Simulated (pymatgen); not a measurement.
# Ni₃Sb: X-ray and neutron lines compared

Ni₃Sb (space group Pm3̄m, No. 221), with a = 3.691 Å (computed by DFT). The two patterns below are simulations from the same structure, for Cu Kα radiation (1.5418 Å) and neutrons of 1.594 Å (without magnetic scattering). The axis Q = 4π sin θ/λ doesn’t depend on the wavelength, so lines of the same planes stand at the same place.

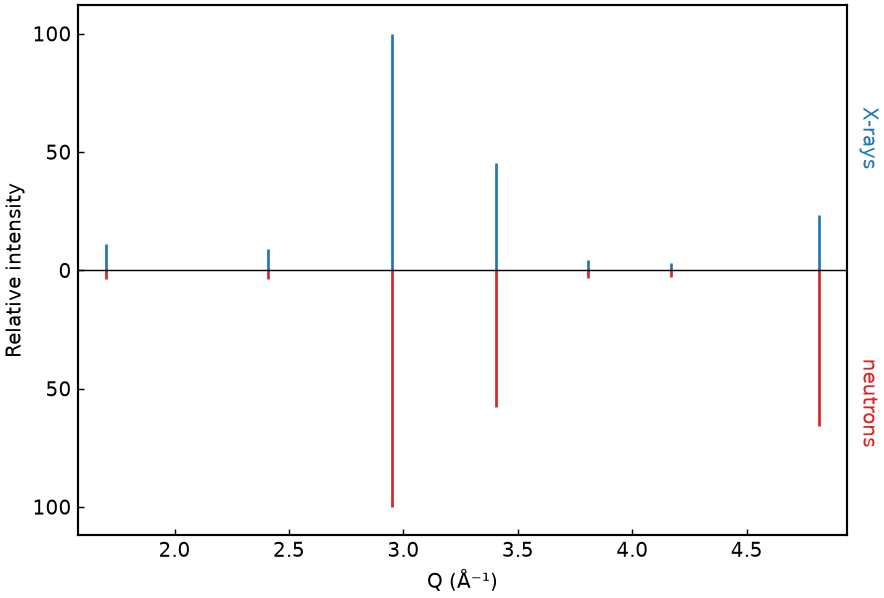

(111), at d = 2.131 Å, is the strongest line with both in the range shown. (220) goes from 24 % with X-rays to 66 % with neutrons. X-rays scatter from electrons, so Sb with 51 of them outweighs Ni with 28, and the atoms' scattering falls off towards high Q. Neutrons scatter from nuclei, without such a fall-off, and with scattering lengths that have nothing to do with the number of electrons: 5.6 fm for Sb and 10.3 fm for Ni. The X-ray pattern was computed with B factors of 0.8 to 1.1 Å², the neutron pattern with the atoms at rest. Both patterns are scaled to their strongest line in the range shown; lines under about 1 % are missing. The structure is taken as given: this run doesn't tell whether it is the form that the compound takes at room conditions.

Run times and hardware (pymatgen, Ni3Sb), all on 1 thread of Arm Neoverse V2, shared host:

| run | wall time |
| --- | --- |
| X-ray powder pattern | 1.3 s |
| neutron powder pattern | 1.3 s |
